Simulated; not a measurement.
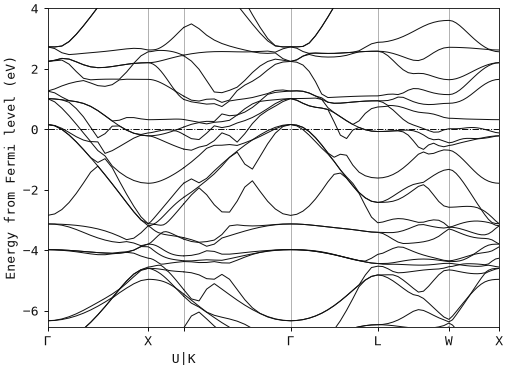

Band structure. Energies are counted from the Fermi level.

### Which Bravais lattice do the labels of the path belong to?

A face-centred cubic lattice: the path Γ–X–U|K–Γ–L–W–X runs through the special points of its Brillouin zone.

Input of the run:

```
crystal:
  lattice:
    - [0.0, 3.6549636685, 3.6549636685]
    - [3.6549636685, 0.0, 3.6549636685]
    - [3.6549636685, 3.6549636685, 0.0]
  atoms:
    - { symbol: Ag, position: [0.75, 0.75, 0.75] }
    - { symbol: W, position: [0.5, 0.5, 0.5] }
    - { symbol: S, position: [0.1260406412, 0.1260406412, 0.1260406412] }
    - { symbol: S, position: [0.1260406412, 0.1260406412, 0.6218780764] }
    - { symbol: S, position: [0.1260406412, 0.6218780764, 0.1260406412] }
    - { symbol: S, position: [0.6218780764, 0.1260406412, 0.1260406412] }
basis:
  ecutwfc: 420
kpoints:
  mp_grid: { grid: [10, 10, 10] }
  band_path:
    path:
      - [[0.0, 0.0, 0.0], [-0.5, -0.5, 0.0], [-0.375, -0.375, 0.25]]
      - [[-0.375, 0.0, 0.375], [0.0, 0.0, 0.0], [0.0, 0.0, 0.5], [-0.5, -0.25, 0.25], [-0.5, -0.5, 0.0]]
    npoints: 14
hamiltonian:
  xc: pbe
scf:
  occupations: { method: gaussian, width: 0.1 }
  n_extra_bands: 15
output:
  forces: true
  stress: true
  eigenvalues: true
  populations: true
  dos: { projected: true, de: 0.02, nscf_kmesh: { grid: [12, 12, 12] } }
  bader: true
  write_density: true
  write_potential: true
  elf: true
  volumetric_format: npy
```

Command:
```bash
dft run input.yaml --threads 1 --pin off --max-ram 2048MiB --backend cpu --events-out ev --progress --plain --runs-dir out
```

### Does this material conduct, going by its bands?

A metal: 6 bands cross the Fermi level along this path.

### On which lines of the path do bands cross the Fermi level?

Bands cross the Fermi level on every line of the path.

### Which levels at X lie nearest to the Fermi level?

At X the nearest levels lie 0.12 eV below and 0.32 eV above the Fermi level.

The structure is an invented one, so it need not be a known or stable phase. Spin-orbit coupling is left out, which matters for W.

The PBE single point behind this (6 atoms in its input) took 88 s of wall time on one thread of Arm Neoverse V1, with a peak memory of 0.51 GiB. The host was shared with other jobs. The program was a development build.
